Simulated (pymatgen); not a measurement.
# Reading strain from powder lines: K₂Au₃

K₂Au₃, orthorhombic, space group Immm (No. 71); a = 4.875 Å, b = 5.545 Å and c = 10.004 Å. Kinematic patterns for X-rays of 0.6199 Å, computed for this cell and for copies with all axes scaled by −1.0 % and +0.5 %.

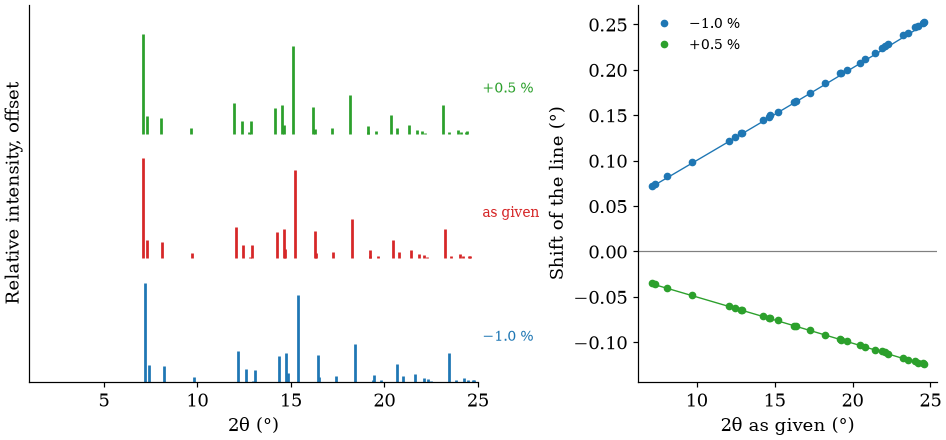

When every axis shrinks by 1.0 %, (002) at 7.11° moves by 0.07° and (231) at 24.56° by 0.25°. Differentiating Bragg's law gives Δ(2θ) = −2 tan θ · Δd/d (the curves on the right), so the same strain shifts lines at high angles most. That's why lattice constants are best taken from them.

What the underlying runs cost (pymatgen, X-ray powder pattern, K2Au3): 3 runs, 1.3 to 1.4 s each, on 1 thread of Arm Neoverse V2, shared host.
